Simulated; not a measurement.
**LaInO3: single-point calculation**

- system: LaInO3 (Pnma, 20 atoms in the cell)
- method: DFT PBE, scalar-relativistic, plane waves, PAW, no spin polarisation

The structure derives from an entry of the Crystallography Open Database. Figures and captions count atoms from 1; the log counts them from 0 in places.

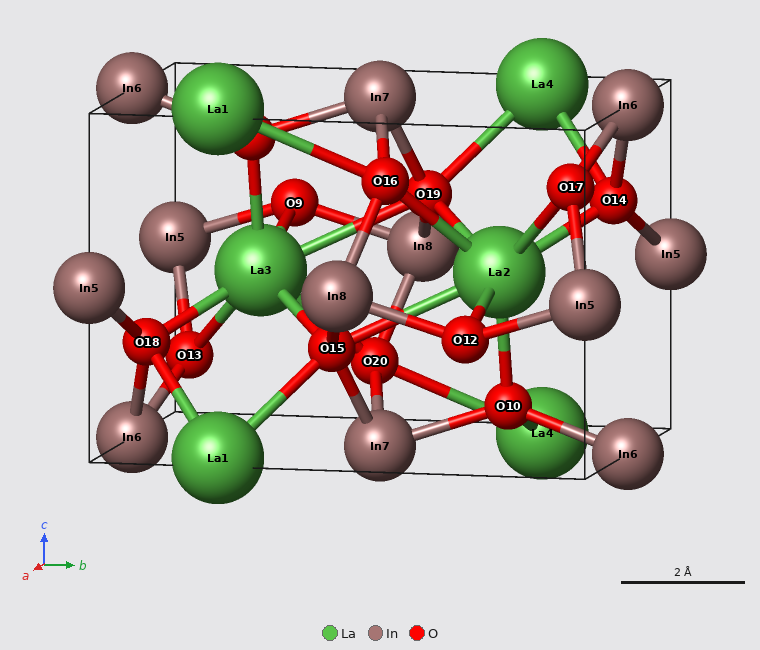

Figure 1. The structure as given in the input (ball-and-stick view of the cell of the calculation, seen slightly off an axis; atoms are numbered from 1 in the order of the input).

## The input
```yaml
crystal:
  lattice:
    - [6.008447816, 0.0, 0.0]
    - [0.0, 8.3451071841, 0.0]
    - [0.0, 0.0, 5.7697553805]
  atoms:
    - { symbol: La, position: [0.9447214787, 0.25, 0.0170806448] }
    - { symbol: La, position: [0.5552785213, 0.75, 0.5170806448] }
    - { symbol: La, position: [0.4447214787, 0.25, 0.4829193552] }
    - { symbol: La, position: [0.0552785213, 0.75, 0.9829193552] }
    - { symbol: In, position: [0.0, 0.0, 0.5] }
    - { symbol: In, position: [0.5, 0.0, 0.0] }
    - { symbol: In, position: [0.5, 0.5, 0.0] }
    - { symbol: In, position: [0.0, 0.5, 0.5] }
    - { symbol: O, position: [0.0499745509, 0.25, 0.6190216614] }
    - { symbol: O, position: [0.4500254491, 0.75, 0.1190216614] }
    - { symbol: O, position: [0.5499745509, 0.25, 0.8809783386] }
    - { symbol: O, position: [0.9500254491, 0.75, 0.3809783386] }
    - { symbol: O, position: [0.1972859464, 0.0631408275, 0.1950863185] }
    - { symbol: O, position: [0.3027140536, 0.9368591725, 0.6950863185] }
    - { symbol: O, position: [0.6972859464, 0.4368591725, 0.3049136815] }
    - { symbol: O, position: [0.8027140536, 0.5631408275, 0.8049136815] }
    - { symbol: O, position: [0.8027140536, 0.9368591725, 0.8049136815] }
    - { symbol: O, position: [0.6972859464, 0.0631408275, 0.3049136815] }
    - { symbol: O, position: [0.3027140536, 0.5631408275, 0.6950863185] }
    - { symbol: O, position: [0.1972859464, 0.4368591725, 0.1950863185] }
basis:
  ecutwfc: 420
kpoints:
  mp_grid: { grid: [4, 4, 4] }
  band_path: { path: [VBM, CBM], npoints: 2 }
hamiltonian:
  xc: pbe
scf:
  occupations: { method: gaussian, width: 0.02 }
output:
  forces: false
  stress: false
  eigenvalues: true
checkpoint:
  read: start.run
  write: ck
  compress: false
  write_wavefunctions: false
  write_every: 100000
```

Run on 8 threads of Intel Xeon (Granite Rapids), 32 GiB of memory available, shared host.

Launch command:
```bash
dft run input.yaml --threads 8 --pin off --max-ram 22528MiB --backend cpu --events-out ev --progress --plain --runs-dir out
```

## Output
```
Warning: checkpoint.read: basis.xc_grid differs: saved 2, current 1 (points along each axis for each point of the dense box; where the key is left out runs that use forces, runs that use the stress, dielectric runs by a finite field, finite-displacement phonons, runs of phonons.displacement_patterns under a GGA or a meta-GGA, phonons by method: dfpt, dielectric runs by the response, runs on support functions, runs on PAW files under a meta-GGA or a hybrid on one, runs at kind: all_electron or under a hybrid on a GGA, runs under a text's formulas of a gradient, and runs on PAW files that evaluate rPW86 or Becke's exchange or LYP's correlation can take a finer level, which can go by the root key accuracy; a number is taken as typed: the saved number, typed, holds this deck to the state's level, where the deck is accepted there); the SCF iterates at this deck's level from the saved density; a trajectory continued from that state goes on on another energy surface; basis.xc_grid: 2, typed and accepted, keeps it on the saved one
Engine: dft, x86_64-unknown-linux-gnu
Pseudopotentials: kind: paw
Pseudopotential: La, paw, valence charge 11, recommended cutoff 420 eV (normal), La.paw
Pseudopotential: In, paw, valence charge 13, recommended cutoff 420 eV (normal), In.paw
Pseudopotential: O, paw, valence charge 6, recommended cutoff 420 eV (normal), O.paw
Functional definition: PBE
  parameter kappa = 0.804
  parameter beta = 0.06672455060314922
  exchange = pbe_x(kappa = kappa, mu = beta*pi^2/3)
  correlation = pbe_c(beta = beta)
Crystal: 20 atoms, lattice volume = 289.302 Å³
Basis set: ecut = 420 eV, 5641 PW (Γ)
Bands: 104, of which v1, the nominal top of the filled ones, is band 84 counted from 1 (83 counted from 0)
Symmetry: 8 space group operations
Space group: Pnma (ITA 62), of the structure as read, at distance tolerance 6.6e-5 Å
k-points: 27 of 64
Non-local potential: La, projectors of the file, l = 0: 3, l = 1: 2, l = 2: 2, l = 3: 3
Non-local potential: In, projectors of the file, l = 0: 2, l = 1: 2, l = 2: 2, l = 3: 2
Non-local potential: O, projectors of the file, l = 0: 2, l = 1: 2, l = 2: 1
PAW form: soft (Blöchl's): semilocal exchange-correlation on the pseudo side does not see the compensation charge
PAW one-centre angular grid: La, 590 points (default); XC on 64 Gauss nodes
PAW one-centre angular grid: In, 590 points (default); XC on 64 Gauss nodes
PAW one-centre angular grid: O, 110 points (default); XC on 64 Gauss nodes
Initial density: read from a saved state, or passed on in memory by an earlier SCF of this step, an earlier step, the calling program or the single point that the run made first
Initial wavefunctions: pseudopotential atomic-orbital guess
Functional: x = pbe(κ = 0.804, μ = 0.2195149727645171), c = pbe(β = 0.06672455060314922)
iter 1 solved again at ethr=2.12e-9 eV; its pass at ethr=3.10e-3 eV (dr2=3.56e-6 eV) is discarded
SCF iter   1: F=—  HF=-54221.025792 eV  |F-HF|=—  |Δ(HF+E_count)|=         —  Δρ=4.54e-6  dr2=6.38e-8  ethr=2.12e-9  ⟨swp⟩=7.6  Hψ=23561  notcnv=0
preconditioner: auto → Resta (q_TF=auto, 2.492 Å⁻¹)  ε∞=5.4  [insulator: Δε(μ)=2.727 eV  Ē_g=13.113 eV  σ=0.020 eV  W_gap=1.00  n_scr=78 (ndim 8)  ℏωp=27.6 eV  f_vac=0.000  D(μ)=0.00/eV (n_scr^D=0)  ε∞_Penn≈5.4]
SCF iter   2: F=-54221.025795 eV  HF=-54221.025795 eV  |F-HF|=1.79e-8  |Δ(HF+E_count)|=   2.94e-6  Δρ=2.32e-6  dr2=2.03e-8  ethr=3.80e-11  ⟨swp⟩=5.5  Hψ=7100  notcnv=0
SCF 1 converged in 2 iterations: F = -54221.025795 eV  dr2 = 2.03e-8
  greatest PAW one-centre occupation: 0.990 electrons in one spin orbital (limit 2), on the In atom at site 5 (counted from 0), in its partial waves of l = 2
NSCF: frozen V_eff on 64 k-points
NSCF: frozen V_eff on 64 k-points
NSCF: frozen V_eff on 64 k-points
NSCF: frozen V_eff on 18 k-points
NSCF: frozen V_eff on 8 k-points
NSCF: frozen V_eff on 7 k-points
NSCF: frozen V_eff on 7 k-points
NSCF: frozen V_eff on 7 k-points
NSCF: frozen V_eff on 3 k-points
SCF converged after 2 iterations
Free energy (F): -54221.025795 eV
Harris-Foulkes:  -54221.025795 eV  (|F-HF|=1.79e-8)
Internal energy: -54221.025795 eV  (E = F + TS)
E sigma→0 (E₀):  -54221.025795 eV
Fermi energy:    10.831237 eV
--- Per-component energies (eV) ---
  E_band       = 37.987137
  E_kinetic    = 3849.153424
  E_local      = -9120.637628  (includes V_loc(G=0)·N_el)
  E_nonlocal   = 2446.129659
  E_hartree    = 3457.388529
  E_xc         = -2302.661709
  E_vxc        = -2117.162640  (∫ρ·V_xc dr)
  E_paw        = -40207.448784  (= ΣΔE_a)
  E_vpaw       = -1934.298843  (= ΣTr[D̂ρ^β])
  E_aug_tail   = 0.028933  (compensation charges beyond the density's cutoff)
  E_ewald      = -12342.978220
  E_smearing   = -0.000000  (= −TS)
  E_closure    = -0.000000  (closes the sum)
  Σ components = -54221.025795   (vs F -54221.025795, Δ=0.00e0)
--- Band table (eV; the first three rows and the last of 27) ---
  k-point 0: bands = ["-20.4178", "-20.3913", "-20.3420", "-20.3218", "-7.6838", "-7.4757", "-7.4289", "-7.4058", "-7.3671", "-7.1039", "-6.9608", "-6.9516", "-6.7746", "-6.6441", "-6.4455", "-6.4299", "-4.2825", "-4.2506", "-4.2298", "-4.2015", "-4.0796", "-3.9313", "-3.7059", "-3.6981", "-3.6246", "-3.5081", "-3.0826", "-2.9218", "-2.9217", "-2.9182", "-2.9150", "-2.6984", "-2.6615", "-2.6609", "-2.6381", "-2.6174", "-2.6064", "-2.6029", "-2.5934", "-2.5811", "-2.5770", "-2.5754", "-2.5698", "-2.3589", "-2.2152", "-1.6238", "-1.5285", "-1.4927", "3.6089", "4.6310", "5.8025", "5.8982", "6.1563", "6.3444", "6.4524", "6.5899", "6.8585", "7.0409", "7.2945", "7.5166", "7.7522", "7.9745", "8.0018", "8.0740", "8.0837", "8.3136", "8.3474", "8.3791", "8.4032", "8.4566", "8.4965", "8.5622", "8.5724", "8.6959", "8.7525", "8.7886", "8.9809", "8.9905", "9.0583", "9.1359", "9.1441", "9.2143", "9.3067", "9.4679", "12.1946", "14.2533", "14.2619", "14.2867", "14.3098", "14.3414", "14.3625", "14.3948", "14.4178", "14.4259", "14.4440", "14.4547", "14.4685", "14.4686", "14.4839", "14.4887", "14.5220", "14.5259", "14.5306", "14.5633"]
  k-point 1: bands = ["-20.4069", "-20.3824", "-20.3512", "-20.3312", "-7.6061", "-7.5780", "-7.4125", "-7.3023", "-7.2441", "-7.1668", "-7.0461", "-7.0166", "-6.8004", "-6.6646", "-6.6359", "-6.5215", "-4.2582", "-4.1573", "-4.1261", "-4.1181", "-4.0473", "-3.7949", "-3.6683", "-3.6391", "-3.5649", "-3.4949", "-3.2767", "-3.0759", "-2.8551", "-2.7491", "-2.6587", "-2.6481", "-2.6450", "-2.6425", "-2.6383", "-2.6170", "-2.6138", "-2.6009", "-2.5946", "-2.5929", "-2.5856", "-2.5816", "-2.5517", "-2.4366", "-2.1102", "-1.8232", "-1.7053", "-1.5840", "3.7660", "4.7273", "4.9725", "5.6780", "6.4324", "6.5382", "6.6630", "6.7458", "6.9675", "7.1159", "7.2489", "7.2718", "7.3272", "7.7942", "7.9844", "8.1049", "8.1154", "8.2524", "8.2983", "8.4215", "8.5066", "8.5277", "8.5433", "8.5636", "8.6249", "8.6251", "8.7352", "8.9759", "8.9841", "9.0417", "9.0837", "9.0922", "9.1675", "9.1999", "9.2459", "9.2950", "12.6838", "14.1708", "14.2466", "14.2703", "14.3094", "14.3373", "14.3833", "14.3978", "14.4180", "14.4256", "14.4301", "14.4426", "14.4599", "14.4684", "14.4919", "14.5075", "14.5103", "14.5104", "14.5450", "14.5718"]
  k-point 2: bands = ["-20.3824", "-20.3824", "-20.3529", "-20.3529", "-7.5686", "-7.5686", "-7.3049", "-7.3049", "-7.2379", "-7.2379", "-6.9895", "-6.9895", "-6.8650", "-6.8650", "-6.6826", "-6.6826", "-4.2036", "-4.2036", "-3.9877", "-3.9877", "-3.9050", "-3.9050", "-3.5310", "-3.5310", "-3.4609", "-3.4609", "-3.2988", "-3.2988", "-2.7054", "-2.7054", "-2.6796", "-2.6796", "-2.6312", "-2.6312", "-2.6155", "-2.6155", "-2.6121", "-2.6121", "-2.5828", "-2.5828", "-2.5715", "-2.5715", "-2.2782", "-2.2782", "-2.1400", "-2.1400", "-1.8240", "-1.8240", "4.2225", "4.2225", "5.0907", "5.0907", "6.4677", "6.4677", "6.8265", "6.8265", "7.1513", "7.1513", "7.3871", "7.3871", "7.4607", "7.4607", "7.8726", "7.8726", "8.0094", "8.0094", "8.3866", "8.3866", "8.5581", "8.5581", "8.5590", "8.5590", "8.7320", "8.7320", "8.8370", "8.8370", "8.9056", "8.9056", "9.1590", "9.1590", "9.2005", "9.2005", "9.2409", "9.2409", "13.7262", "13.7262", "14.2978", "14.2978", "14.3420", "14.3420", "14.3677", "14.3677", "14.4029", "14.4029", "14.4380", "14.4380", "14.4409", "14.4409", "14.4712", "14.4712", "14.5005", "14.5005", "14.5458", "14.5458"]
  k-point 26: bands = ["-20.3672", "-20.3672", "-20.3672", "-20.3672", "-7.6580", "-7.6580", "-7.6580", "-7.6580", "-6.9562", "-6.9562", "-6.9562", "-6.9562", "-6.6751", "-6.6751", "-6.6751", "-6.6751", "-4.0981", "-4.0981", "-4.0981", "-4.0981", "-3.8324", "-3.8324", "-3.8324", "-3.8324", "-3.2574", "-3.2574", "-3.2574", "-3.2574", "-2.6527", "-2.6527", "-2.6527", "-2.6527", "-2.6229", "-2.6229", "-2.6229", "-2.6229", "-2.6124", "-2.6124", "-2.6124", "-2.6124", "-2.5066", "-2.5066", "-2.5066", "-2.5066", "-1.9873", "-1.9873", "-1.9873", "-1.9873", "5.0812", "5.0812", "5.0812", "5.0812", "6.4200", "6.4200", "6.4200", "6.4200", "7.2355", "7.2355", "7.2355", "7.2355", "7.4464", "7.4464", "7.4464", "7.4464", "8.0946", "8.0946", "8.0946", "8.0946", "8.4093", "8.4093", "8.4093", "8.4093", "8.6270", "8.6270", "8.6270", "8.6270", "9.0699", "9.0699", "9.0699", "9.0699", "9.2897", "9.2897", "9.2897", "9.2897", "14.3197", "14.3197", "14.3197", "14.3197", "14.3426", "14.3426", "14.3426", "14.3426", "14.4579", "14.4579", "14.4579", "14.4579", "14.5143", "14.5143", "14.5143", "14.5143", "14.5538", "14.5538", "14.5538", "14.5538"]
```

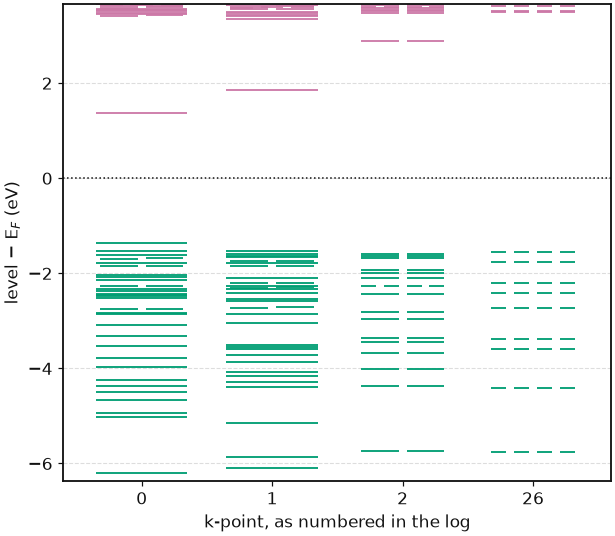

Figure 2. Kohn–Sham levels near the Fermi level (dotted) at the few k-points that the log prints; levels within 0.02 eV of each other stand side by side. Among these points the highest filled and lowest empty levels are 2.73 eV apart, which is the gap on the mesh.

## Key numbers

| quantity | value |
| --- | --- |
| outcome | converged |
| space group (tolerance 0.01 Å) | Pnma (62) |
| electrons treated | 168 |
| free energy | −54221.0258 eV |
| Fermi energy | 10.831 eV |
| gap on the k-point mesh | 2.73 eV |
| gap on the band path | 2.73 eV |
| wall time | 25 s (CPU time 3.2 min) |
| peak memory | 2.1 GiB |
